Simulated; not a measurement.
# C₂H₃NO₂: single points with varied inputs

Aim: run C₂H₃NO₂ under a spread of inputs, and see what each costs and gives.

Computed with an electronic-structure code, Gaussian basis. Level: the settings change from run to run.

### Step 1. The geometry

The structure was relaxed beforehand with PBE0-D4 in a triple-zeta def2 set.

SMILES `N#COCO`, 8 atoms, charge 0, spin multiplicity 1.

Atoms are counted from 1 here; the program's logs count them from 0.

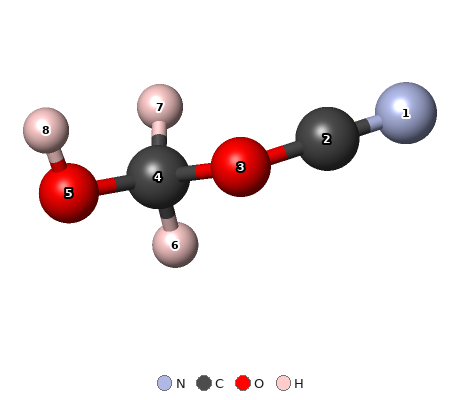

The geometry (nitrogen light blue, carbon dark grey, oxygen red, hydrogen pink); atoms are numbered from 1 in the order of the file.

### Step 2. wPBEh/pcseg-2

This run has high accuracy, the search for lower states set to off.

in.yaml reads:

```yaml
crystal:
  periodic: [false, false, false]
  atoms:
    - {symbol: N, position_ang: [-1.542372, -0.012698, 2.297914]}
    - {symbol: C, position_ang: [-1.155694, 0.240559, 1.239295]}
    - {symbol: O, position_ang: [-0.734398, 0.537233, 0.066869]}
    - {symbol: C, position_ang: [0.351814, -0.326914, -0.425225]}
    - {symbol: O, position_ang: [0.820423, 0.204103, -1.580556]}
    - {symbol: H, position_ang: [-0.081415, -1.303237, -0.641472]}
    - {symbol: H, position_ang: [1.090221, -0.386200, 0.381109]}
    - {symbol: H, position_ang: [1.343421, 0.990054, -1.393736]}
basis:
  gaussian: {orbitals: pcseg-2}
hamiltonian: {xc: {name: wPBEh}}
accuracy: high
scf: {lower_state_search: off}
output: {forces: true}
```

Command:

```bash
$ dft run in.yaml --threads 2 --pin off --events-out ev --progress --plain --max-ram 4352MiB
```

What it wrote:

```text
Functional definition: wPBEh
  name "wPBEh"
  cite "Heyd, Scuseria & Ernzerhof, J. Chem. Phys. 118, 8207 (2003) doi:10.1063/1.1564060"
  cite "Krukau, Vydrov, Izmaylov & Scuseria, J. Chem. Phys. 125, 224106 (2006) doi:10.1063/1.2404663"
  cite "Heyd & Scuseria, J. Chem. Phys. 120, 7274 (2004) doi:10.1063/1.1668634"
  cite "Ernzerhof & Perdew, J. Chem. Phys. 109, 3313 (1998) doi:10.1063/1.476928"
  cite "Perdew, Burke & Ernzerhof, Phys. Rev. Lett. 77, 3865 (1996) doi:10.1103/PhysRevLett.77.3865"
  parent pbe
  parameter a = 0.25
  parameter omega = 0.11/bohr
  exchange = wpbe_x - a*pbe_x_sr(omega) + a*exact_x_sr(omega)
  correlation = pbe_c
these checks for a lower state are left out or cut short: stability, starts, cluster_reference, orbital_swaps, neighbouring_geometries, increment
3444 factors; integrals over basis functions are off by at most 7.4e-9 eV
96 factors; integrals over basis functions are off by at most 1.6e-9 eV
mean field evaluation 1: about -7692.8002 eV, gradient 6.5e1 eV
mean field evaluation 2: about -7679.4814 eV, gradient 1.0e2 eV
mean field evaluation 4: about -7700.2790 eV, gradient 6.9e0 eV
mean field evaluation 8: about -7700.6254 eV, gradient 1.1e0 eV
mean field evaluation 16: about -7700.6279 eV, gradient 8.2e-5 eV
mean field -7700.62787764 eV, -282.9928548303 hartree, gradient 5.2e-8 eV, S^2 0.000000; 0 other end points of the search recorded, 0 dependent functions left out
the calculation of the forces begins
reference -7700.62788157 eV, -282.9928549746 hartree; 19, 19 occupied and 173, 173 virtual orbitals, 3444 factors
Total energy: -7700.62788157 eV, -282.9928549746 hartree
Atom 0 at    -1.542372    -0.012698     2.297914 Å, force     0.031199     0.022780    -0.090274 eV/Å
Atom 1 at    -1.155694     0.240559     1.239295 Å, force    -0.051020    -0.015737     0.105667 eV/Å
Atom 2 at    -0.734398     0.537233     0.066869 Å, force    -0.007015     0.000109     0.023043 eV/Å
Atom 3 at     0.351814    -0.326914    -0.425225 Å, force     0.006734    -0.067887     0.008625 eV/Å
Atom 4 at     0.820423     0.204103    -1.580556 Å, force     0.100166     0.115125     0.025908 eV/Å
Atom 5 at    -0.081415    -1.303237    -0.641472 Å, force     0.022708     0.044163     0.015257 eV/Å
Atom 6 at     1.090221    -0.386200     0.381109 Å, force    -0.033674     0.002929    -0.043452 eV/Å
Atom 7 at     1.343421     0.990054    -1.393736 Å, force    -0.069098    -0.101482    -0.044774 eV/Å
Dipole moment:     0.690610     0.048727    -0.539046 e Å
Checks for a lower state left out: stability, starts, cluster_reference, orbital_swaps, neighbouring_geometries, increment
```

It took 19 s on 2 threads of Arm Neoverse V1, shared host; peak memory 0.95 GiB.

Largest force 0.155 eV/Å, dipole 4.21 D.

### Step 3. wB97/6-31++G**

in.yaml, as its differences from that of step 2:

```diff
@@ -12,6 +12,4 @@
 basis:
-  gaussian: {orbitals: pcseg-2}
-hamiltonian: {xc: {name: wPBEh}}
-accuracy: high
-scf: {lower_state_search: off}
+  gaussian: {orbitals: "6-31++G**"}
+hamiltonian: {xc: {name: wB97}}
 output: {forces: true}
```

Launched as before.

What it wrote:

```text
Functional definition: wB97
  name "wB97"
  cite "Chai & Head-Gordon, J. Chem. Phys. 128, 084106 (2008) doi:10.1063/1.2834918"
  cite "Becke, J. Chem. Phys. 107, 8554 (1997) doi:10.1063/1.475007"
  parameter omega = 0.4/bohr
  parameter cx1 = 1.13116
  parameter cx2 = -2.74915
  parameter cx3 = 12.0900
  parameter cx4 = -5.71642
  parameter css1 = -2.55352
  parameter css2 = 11.8926
  parameter css3 = -26.9452
  parameter css4 = 17.0927
  parameter cos1 = 3.99051
  parameter cos2 = -17.0066
  parameter cos3 = 1.07292
  parameter cos4 = 8.88211
  # The coefficients of nought are those of the uniform gas.
  exchange = spin_sum(e_x_unif_sr(omega)*poly(b97_u_x, 1, cx1, cx2, cx3, cx4)) + exact_x_lr(omega)
  correlation = spin_sum(e_c_pw_same_spin*poly(b97_u_same, 1, css1, css2, css3, css4))
      + integral(e_c_pw_opposite_spin*poly(b97_u_opposite, 1, cos1, cos2, cos3, cos4))
1074 factors; their error is unknown
391 factors; integrals over basis functions are off by at most 3.4e-5 eV
mean field evaluation 1: about -7698.5399 eV, gradient 5.6e1 eV
mean field evaluation 2: about -7697.2704 eV, gradient 6.3e1 eV
mean field evaluation 4: about -7704.3968 eV, gradient 3.9e0 eV
mean field evaluation 8: about -7704.4299 eV, gradient 4.4e-2 eV
mean field evaluation 16: about -7704.3757 eV, gradient 3.0e-4 eV
mean field -7704.37567421 eV, -283.1305838137 hartree, gradient 8.3e-5 eV, S^2 0.000000; 0 other end points of the search recorded, 0 dependent functions left out
the calculation of the forces begins
reference -7704.37565655 eV, -283.1305831649 hartree; 19, 19 occupied and 94, 94 virtual orbitals, 1074 factors
Total energy: -7704.37565655 eV, -283.1305831649 hartree
Atom 0 at    -1.542372    -0.012698     2.297914 Å, force    -0.364367    -0.255074     1.020640 eV/Å
Atom 1 at    -1.155694     0.240559     1.239295 Å, force     0.056478     0.059677    -0.199453 eV/Å
Atom 2 at    -0.734398     0.537233     0.066869 Å, force     0.239000     0.276737    -0.777335 eV/Å
Atom 3 at     0.351814    -0.326914    -0.425225 Å, force    -0.203179    -0.196527     0.301958 eV/Å
Atom 4 at     0.820423     0.204103    -1.580556 Å, force     0.141044     0.095359    -0.386600 eV/Å
Atom 5 at    -0.081415    -1.303237    -0.641472 Å, force    -0.056253    -0.126090    -0.039932 eV/Å
Atom 6 at     1.090221    -0.386200     0.381109 Å, force     0.122212     0.016787     0.093959 eV/Å
Atom 7 at     1.343421     0.990054    -1.393736 Å, force     0.065065     0.129131    -0.013236 eV/Å
Dipole moment:     0.708493     0.035885    -0.498545 e Å
```

Run time: 5 s. Hardware: 2 threads of Arm Neoverse V1, shared host.

Largest force 1.113 eV/Å, dipole 4.16 D.

### Step 4. PBE/aug-pcseg-2

Options: finite nuclei, D3(BJ) dispersion.

in.yaml, as its differences from that of step 3:

```diff
@@ -12,4 +12,4 @@
 basis:
-  gaussian: {orbitals: "6-31++G**"}
-hamiltonian: {xc: {name: wB97}}
+  gaussian: {orbitals: aug-pcseg-2, nuclear_model: gaussian}
+hamiltonian: {xc: {name: PBE}, dispersion: d3bj}
 output: {forces: true}
```

The command is unchanged.

What it wrote:

```text
Functional definition: PBE
  name "PBE"
  cite "Perdew, Burke & Ernzerhof, Phys. Rev. Lett. 77, 3865 (1996) doi:10.1103/PhysRevLett.77.3865"
  parent pbe
  parameter kappa = 0.804
  parameter beta = 0.06672455060314922
  exchange = pbe_x(kappa = kappa, mu = beta*pi^2/3)
  correlation = pbe_c(beta = beta)
1161 factors; their error is unknown
mean field evaluation 1: about -7689.4201 eV, gradient 7.6e1 eV
mean field evaluation 2: about -7658.4711 eV, gradient 1.4e2 eV
mean field evaluation 4: about -7699.8806 eV, gradient 1.3e1 eV
mean field evaluation 8: about -7700.1755 eV, gradient 1.4e-1 eV
mean field evaluation 16: about -7700.1130 eV, gradient 9.4e-3 eV
mean field -7700.11300428 eV, -282.9739335831 hartree, gradient 1.3e-5 eV, S^2 0.000000; 0 other end points of the search recorded, 0 dependent functions left out
the calculation of the forces begins
reference -7700.11306826 eV, -282.9739359346 hartree; 19, 19 occupied and 280, 280 virtual orbitals, 1161 factors
Total energy: -7700.23691453 eV, -282.9784872008 hartree
Atom 0 at    -1.542372    -0.012698     2.297914 Å, force    -0.573101    -0.359937     1.544034 eV/Å
Atom 1 at    -1.155694     0.240559     1.239295 Å, force     0.314255     0.219540    -0.890976 eV/Å
Atom 2 at    -0.734398     0.537233     0.066869 Å, force    -0.266499     0.494474    -0.349181 eV/Å
Atom 3 at     0.351814    -0.326914    -0.425225 Å, force     0.207836    -0.307380     0.108272 eV/Å
Atom 4 at     0.820423     0.204103    -1.580556 Å, force    -0.017666    -0.157740    -0.627340 eV/Å
Atom 5 at    -0.081415    -1.303237    -0.641472 Å, force    -0.086529    -0.227600    -0.051517 eV/Å
Atom 6 at     1.090221    -0.386200     0.381109 Å, force     0.158081    -0.026303     0.189522 eV/Å
Atom 7 at     1.343421     0.990054    -1.393736 Å, force     0.263624     0.364945     0.077185 eV/Å
Dipole moment:     0.672767     0.058992    -0.559255 e Å
```

Wall time 7 s (2 threads of Arm Neoverse V1, shared host).

Largest force 1.686 eV/Å, dipole 4.21 D.

### Step 5. B2PLYP/ANO-RCC-VTZP

Set apart from the defaults: atoms shaken by 0.03 Å, the search for lower states set to full.

in.yaml reads:

```yaml
crystal:
  periodic: [false, false, false]
  atoms:
    - {symbol: N, position_ang: [-1.557050, -0.035956, 2.300378]}
    - {symbol: C, position_ang: [-1.169448, 0.185714, 1.255094]}
    - {symbol: O, position_ang: [-0.719124, 0.500204, 0.067376]}
    - {symbol: C, position_ang: [0.375534, -0.345297, -0.443895]}
    - {symbol: O, position_ang: [0.825124, 0.198888, -1.566594]}
    - {symbol: H, position_ang: [-0.107983, -1.317692, -0.625510]}
    - {symbol: H, position_ang: [1.041746, -0.392585, 0.358692]}
    - {symbol: H, position_ang: [1.342938, 0.957219, -1.350915]}
basis:
  gaussian: {orbitals: ANO-RCC-VTZP}
hamiltonian: {xc: {name: B2PLYP}}
scf: {lower_state_search: full}
```

Same command.

What it wrote:

```text
Functional definition: B2PLYP
  name "B2PLYP"
  cite "Grimme, J. Chem. Phys. 124, 034108 (2006) doi:10.1063/1.2148954"
  cite "Becke, Phys. Rev. A 38, 3098 (1988) doi:10.1103/PhysRevA.38.3098"
  cite "Lee, Yang & Parr, Phys. Rev. B 37, 785 (1988) doi:10.1103/PhysRevB.37.785"
  parameter a = 0.53
  parameter c = 0.27
  exchange = (1 - a)*b88_x + a*exact_x
  correlation = (1 - c)*lyp_c + c*(mp2_os + mp2_ss)
1133 factors; integrals over basis functions are off by at most 9.8e-4 eV
mean field evaluation 1: about -7693.1882 eV, gradient 5.6e1 eV
mean field evaluation 2: about -7693.7926 eV, gradient 5.5e1 eV
mean field evaluation 4: about -7698.8132 eV, gradient 1.2e1 eV
mean field evaluation 8: about -7699.1054 eV, gradient 1.0e0 eV
mean field evaluation 16: about -7699.1077 eV, gradient 6.4e-4 eV
mean field -7699.10769009 eV, -282.9369889681 hartree, gradient 2.9e-6 eV, S^2 0.000000; 0 other end points of the search recorded, 0 dependent functions left out
5 core orbitals not correlated: weight in the atoms' cores, before any rotation towards them, 1.000 or more for the frozen orbitals, at most 0.000 for the correlated occupied ones
reference -7699.10787575 eV, -282.9369957910 hartree; 14, 14 occupied and 173, 173 virtual orbitals, 1133 factors
second order -32.37488547 eV of doubles, -0.00000000 eV of singles
Total energy: -7707.84909483 eV, -283.2582296671 hartree
Relativity: scalar
```

Run time: 13 s. Hardware: 2 threads of Arm Neoverse V1, shared host; peak memory 0.47 GiB.

### Step 6. SPW92/def2-TZVP

This run has charge -1, multiplicity 2, coordinates scaled by 1.12, relativity set to scalar.

in.yaml reads:

```yaml
crystal:
  periodic: [false, false, false]
  atoms:
    - {symbol: N, position_ang: [-1.727457, -0.014222, 2.573664]}
    - {symbol: C, position_ang: [-1.294378, 0.269426, 1.388011]}
    - {symbol: O, position_ang: [-0.822526, 0.601701, 0.074894]}
    - {symbol: C, position_ang: [0.394032, -0.366144, -0.476252]}
    - {symbol: O, position_ang: [0.918873, 0.228596, -1.770222]}
    - {symbol: H, position_ang: [-0.091184, -1.459625, -0.718449]}
    - {symbol: H, position_ang: [1.221047, -0.432545, 0.426842]}
    - {symbol: H, position_ang: [1.504631, 1.108861, -1.560984]}
basis:
  gaussian: {orbitals: def2-TZVP}
total_charge: -1
magnetization: {spin_polarized: true, initial_magnetization: 1}
hamiltonian: {xc: {name: SPW92}, pseudopotentials: {relativity: scalar}}
output: {forces: true}
```

Launched as before.

What it wrote:

```text
Functional definition: SPW92
  name "SPW92"
  cite "Dirac, Proc. Camb. Phil. Soc. 26, 376 (1930) doi:10.1017/S0305004100016108"
  cite "Slater, Phys. Rev. 81, 385 (1951) doi:10.1103/PhysRev.81.385"
  cite "Perdew & Wang, Phys. Rev. B 45, 13244 (1992) doi:10.1103/PhysRevB.45.13244"
  exchange = slater_x
  correlation = pw_c
949 factors; their error is unknown
mean field evaluation 1: about -7639.2620 eV, gradient 4.6e1 eV
mean field evaluation 2: about -7461.8084 eV, gradient 1.4e2 eV
mean field evaluation 4: about -7643.3749 eV, gradient 3.4e1 eV
mean field evaluation 8: about -7649.0930 eV, gradient 3.0e0 eV
mean field evaluation 16: about -7649.1309 eV, gradient 1.0e-1 eV
mean field evaluation 32: about -7648.4427 eV, gradient 6.2e0 eV
mean field -7649.11459830 eV, -281.0997767313 hartree, gradient 1.0e-5 eV, S^2 0.751173; 8 other end points of the search recorded, 0 dependent functions left out
the calculation of the forces begins
reference -7649.11463362 eV, -281.0997780294 hartree; 20, 19 occupied and 153, 154 virtual orbitals, 949 factors
Total energy: -7649.11463362 eV, -281.0997780294 hartree
Relativity: scalar
Atom 0 at    -1.727457    -0.014222     2.573664 Å, force     3.237725     0.780133    -6.763515 eV/Å
Atom 1 at    -1.294378     0.269426     1.388011 Å, force    -2.686491     0.991829     3.133122 eV/Å
Atom 2 at    -0.822526     0.601701     0.074894 Å, force    -0.319767    -2.303952     3.945252 eV/Å
Atom 3 at     0.394032    -0.366144    -0.476252 Å, force     1.361282    -0.433367    -1.328572 eV/Å
Atom 4 at     0.918873     0.228596    -1.770222 Å, force    -0.013824    -0.073752     2.618806 eV/Å
Atom 5 at    -0.091184    -1.459625    -0.718449 Å, force     1.221410     2.483205     0.443848 eV/Å
Atom 6 at     1.221047    -0.432545     0.426842 Å, force    -1.872087     0.324442    -2.065972 eV/Å
Atom 7 at     1.504631     1.108861    -1.560984 Å, force    -0.928247    -1.768538     0.017031 eV/Å
Dipole moment:     0.414964    -0.233975    -0.407533 e Å
```

Wall time 7 s (2 threads of Arm Neoverse V1, shared host).

Largest force 7.539 eV/Å, ⟨S²⟩ 0.751.

[end of part 1 of 2]
